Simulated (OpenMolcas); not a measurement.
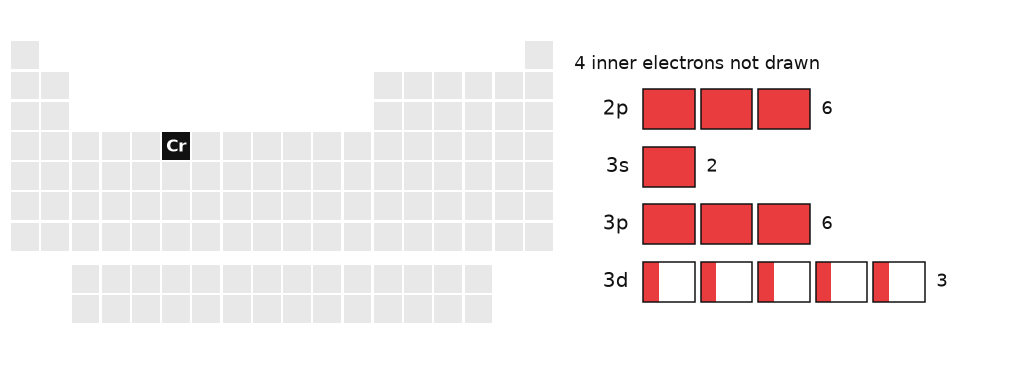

*Left, the place of chromium in the periodic table; right, the outer shells of the leading configuration of the lowest level: a box for each of the 2l + 1 orbitals, shaded by the share of the shell that is filled, with the electron count at the right.*

Run report: Cr³⁺, multiconfigurational calculation

System: Cr³⁺, among 8 point charges of −1 e at 1.9 Å, cube (Oh), whose field is part of the energies.
Method: state-averaged SS-CASPT2, IPEA shift 0.25, imaginary shift 0.1 hartree, closed shells 3s 3p correlated, active space 3 electrons in the shell 3d, basis ANO-RCC-VDZP, DKH2 scalar Hamiltonian, spin-orbit coupling by RASSI with atomic mean-field integrals (OpenMolcas).

## Results in brief

- outcome: converged; degenerate states are split by up to 247 cm⁻¹
- energy of the lowest spin-free term: −1054.71303 hartree
- energy of the lowest spin-orbit level: −1054.71435 hartree
- CASPT2 correlation energy: −0.2578 hartree
- largest spread among components of a term: 247.4 cm⁻¹
- lowest reference weight: 0.949
- hardware: 1 thread of Arm Neoverse V1, 24 GiB of memory available, shared host
- wall time: 3.1 s

## Notes

The components of ⁴T2, which symmetry makes degenerate, are split by 247 cm⁻¹ in CASPT2, and those of 6 more by over 50 cm⁻¹. This is an artefact; the levels of such states rest on averages and are uncertain by about as much. Limits: point charges lack covalency, field too small at true ligand charges.

## The input
```
&GATEWAY
Coord
1

Cr 0.0 0.0 0.0
Basis=ANO-RCC-VDZP
Group=XYZ
NoMove
AngMom=0.0 0.0 0.0
AMFI
XField
4 Angstrom 0
1.096966 1.096966 1.096966 -1.000000
1.096966 1.096966 -1.096966 -1.000000
1.096966 -1.096966 1.096966 -1.000000
1.096966 -1.096966 -1.096966 -1.000000
&SEWARD
&RASSCF
FileOrb=start.orb
Symmetry=1
Spin=4
nActEl=3 0 0
Inactive=3 6
Ras2=5 0
CIRoot=10 10 1
SDav=10
CIMx=300
Iter=120 100
PrWF=0.3
OrbListing=Nothing
MaxOrb=0
>>> COPY $Project.JobIph JOB001
&RASSCF
FileOrb=start.orb
Symmetry=1
Spin=2
nActEl=3 0 0
Inactive=3 6
Ras2=5 0
CIRoot=40 40 1
SDav=40
CIMx=300
Iter=120 100
PrWF=0.3
OrbListing=Nothing
MaxOrb=0
>>> COPY $Project.JobIph JOB002
&RASSI
NrOfJobIphs=2 10 40
1 2 3 4 5 6 7 8 9 10
1 2 3 4 5 6 7 8 9 10 11 12 13 14 15 16 17 18 19 20 21 22 23 24 25 26 27
28 29 30 31 32 33 34 35 36 37 38 39 40
IphNames
JOB001
JOB002
EJob
SpinOrbit
DIPRint=1.0
SOCoupling=1000.0
Subsets=2
Property=9
'ANGMOM' 1 'ANGMOM' 2 'ANGMOM' 3 'MLTPL  1' 1 'MLTPL  1' 2 'MLTPL  1' 3
'AMFI' 1 'AMFI' 2 'AMFI' 3
SOProperty=3
'ANGMOM' 1 'ANGMOM' 2 'ANGMOM' 3
>>> COPY JOB001 $Project.JobIph
&CASPT2
Multistate=10 1 2 3 4 5 6 7 8 9 10
NoMult
Frozen=2 3
IPEA=0.25
Imaginary=0.1
MaxIter=60
WThr=0.0 0.3 0.05
PrWF=0.5
NoMix
>>> COPY JOB002 $Project.JobIph
&CASPT2
Multistate=40 1 2 3 4 5 6 7 8 9 10 11 12 13 14 15 16 17 18 19 20 21 22
23 24 25 26 27 28 29 30 31 32 33 34 35 36 37 38 39 40
NoMult
Frozen=2 3
IPEA=0.25
Imaginary=0.1
MaxIter=60
WThr=0.0 0.3 0.05
PrWF=0.5
NoMix
```

The file start.orb holds starting orbitals from an earlier step. A driver script formed the levels outside the program, from RASSI's spin-orbit matrix and the CASPT2 energies (for multi-state variants, the effective Hamiltonian), averaged over the components of each term or state. The log and the time are those of the CASPT2 step.

Launched with:
```bash
OMP_NUM_THREADS=1 MOLCAS_MEM=1689 MOLCAS_PROJECT=a pymolcas a.inp > a.log  # once for each step of the input, in one work folder
```

## Log (extracts)
```
--- CASPT2 ---
Orbital specifications:
      -----------------------

      Symmetry species                           1   2
                                                ag  au
      Frozen orbitals                            2   3
      Inactive orbitals                          1   3
      Active orbitals                            5   0
      Secondary orbitals                         7  13
      Deleted orbitals                           0   0
      Number of basis functions                 15  19
Type of calculation                        SS-CASPT2
      Fock operator                              state-specific
      IPEA shift                                 0.25
      Real shift                                 0.00
      Imaginary shift                            0.10
      The input orbitals will be transformed to quasi-canonical
Reference energy:       -1054.4551986700
      E2 (Non-variational):      -0.2578326127
      Shift correction:          -0.0000847478
      E2 (Variational):          -0.2579173605
      Total energy:           -1054.7131160306
      Residual norm:              0.0000009144
      Reference weight:           0.95831
      Contributions to the CASPT2 correlation energy
      Active & Virtual Only:         -0.0167581614
      One Inactive Excited:          -0.1121909235
      Two Inactive Excited:          -0.1288835278
Reference energy:       -1054.4551986700
      E2 (Non-variational):      -0.2578795473
      Shift correction:          -0.0000848999
      E2 (Variational):          -0.2579644472
      Total energy:           -1054.7131631172
      Residual norm:              0.0000009145
      Reference weight:           0.95829
      Contributions to the CASPT2 correlation energy
      Active & Virtual Only:         -0.0167807374
      One Inactive Excited:          -0.1122048728
      Two Inactive Excited:          -0.1288939371
::    CASPT2 Root  1     Total energy:  -1054.71311603
::    CASPT2 Root  2     Total energy:  -1054.71316312
::    CASPT2 Root  3     Total energy:  -1054.71279686
::    CASPT2 Root  4     Total energy:  -1054.70018320
::    CASPT2 Root  5     Total energy:  -1054.70025790
::    CASPT2 Root  6     Total energy:  -1054.69913056
::    CASPT2 Root  7     Total energy:  -1054.68400976
::    CASPT2 Root  8     Total energy:  -1054.63788904
::    CASPT2 Root  9     Total energy:  -1054.63734526
::    CASPT2 Root 10     Total energy:  -1054.63792629
--- CASPT2 ---
Orbital specifications:
      -----------------------

      Symmetry species                           1   2
                                                ag  au
      Frozen orbitals                            2   3
      Inactive orbitals                          1   3
      Active orbitals                            5   0
      Secondary orbitals                         7  13
      Deleted orbitals                           0   0
      Number of basis functions                 15  19
Type of calculation                        SS-CASPT2
      Fock operator                              state-specific
      IPEA shift                                 0.25
      Real shift                                 0.00
      Imaginary shift                            0.10
      The input orbitals will be transformed to quasi-canonical
Reference energy:       -1054.3771974374
      E2 (Non-variational):      -0.2644309227
      Shift correction:          -0.0000926864
      E2 (Variational):          -0.2645236092
      Total energy:           -1054.6417210465
      Residual norm:              0.0000003627
      Reference weight:           0.95687
      Contributions to the CASPT2 correlation energy
      Active & Virtual Only:         -0.0196954117
      One Inactive Excited:          -0.1144581439
      Two Inactive Excited:          -0.1302773671
Reference energy:       -1054.3771974374
      E2 (Non-variational):      -0.2644306614
      Shift correction:          -0.0000927658
      E2 (Variational):          -0.2645234272
      Total energy:           -1054.6417208645
      Residual norm:              0.0000003589
      Reference weight:           0.95687
      Contributions to the CASPT2 correlation energy
      Active & Virtual Only:         -0.0196972147
      One Inactive Excited:          -0.1144552677
      Two Inactive Excited:          -0.1302781790
::    CASPT2 Root  1     Total energy:  -1054.64172105
::    CASPT2 Root  2     Total energy:  -1054.64172086
::    CASPT2 Root  3     Total energy:  -1054.64035571
::    CASPT2 Root  4     Total energy:  -1054.64037034
::    CASPT2 Root  5     Total energy:  -1054.64047609
::    CASPT2 Root  6     Total energy:  -1054.63652613
::    CASPT2 Root  7     Total energy:  -1054.63655443
::    CASPT2 Root  8     Total energy:  -1054.63650964
::    CASPT2 Root  9     Total energy:  -1054.63171393
::    CASPT2 Root 10     Total energy:  -1054.61896887
::    CASPT2 Root 11     Total energy:  -1054.61872795
::    CASPT2 Root 12     Total energy:  -1054.61880780
::    CASPT2 Root 13     Total energy:  -1054.61067526
::    CASPT2 Root 14     Total energy:  -1054.61062533
::    CASPT2 Root 15     Total energy:  -1054.61029195
::    CASPT2 Root 16     Total energy:  -1054.60623659
::    CASPT2 Root 17     Total energy:  -1054.60642364
::    CASPT2 Root 18     Total energy:  -1054.60647071
::    CASPT2 Root 19     Total energy:  -1054.60106836
::    CASPT2 Root 20     Total energy:  -1054.60082696
::    CASPT2 Root 21     Total energy:  -1054.59457492
::    CASPT2 Root 22     Total energy:  -1054.59458304
::    CASPT2 Root 23     Total energy:  -1054.59438555
::    CASPT2 Root 24     Total energy:  -1054.60443073
::    CASPT2 Root 25     Total energy:  -1054.60450445
::    CASPT2 Root 26     Total energy:  -1054.60050309
::    CASPT2 Root 27     Total energy:  -1054.60049362
::    CASPT2 Root 28     Total energy:  -1054.60046994
::    CASPT2 Root 29     Total energy:  -1054.54322335
::    CASPT2 Root 30     Total energy:  -1054.54330677
```

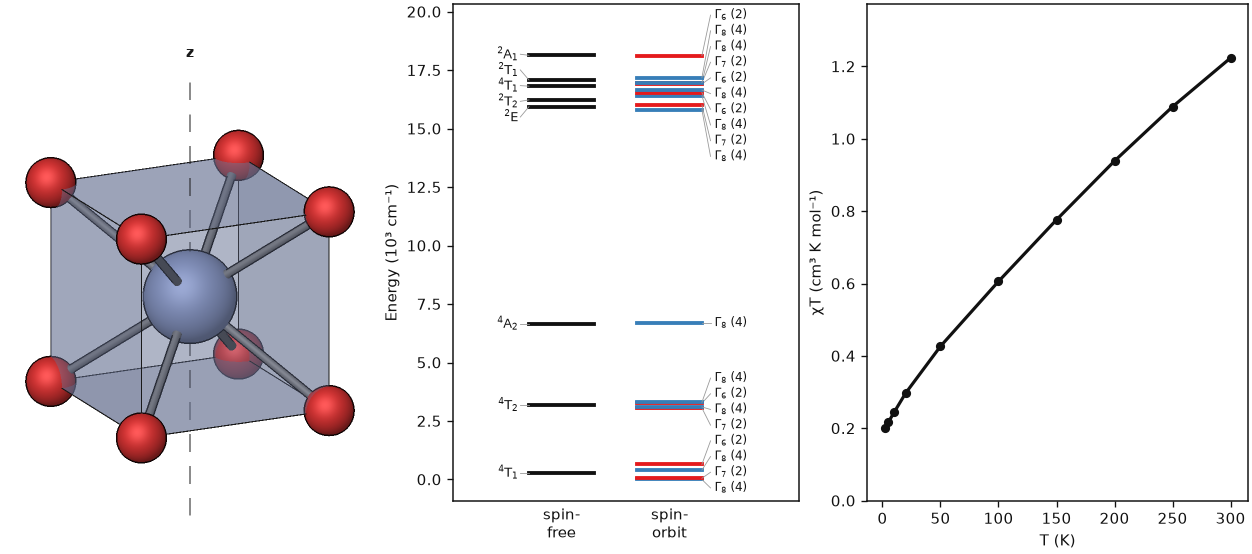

*Cr³⁺ (3d³) among 8 point charges of −1 e at 1.9 Å, arranged as: cube (Oh), with its levels and susceptibility. Labels give the representation in O, Td, D4 or D3 as the site allows (double group for half-integer spin) where it could be assigned and, in brackets, the degeneracy; spin-free states, where drawn, share the zero of the spin-orbit levels. Powder susceptibility by Van Vleck's formula.*

The ground level is Γ₈, 4-fold degenerate, 100 % from states of spin multiplicity 4. The next level lies at 50 cm⁻¹ (Γ₇). The lowest spin-free state is ⁴T₁, from the free-ion F term; of the same spin there follow at 2,890 cm⁻¹ (⁴T₂), 6,370 cm⁻¹ (⁴A₂) and 16,500 cm⁻¹ (⁴T₁) above it. χT is 0.200 cm³ K mol⁻¹ at 2 K and 1.22 at 300 K, an effective moment of 3.13 μB.
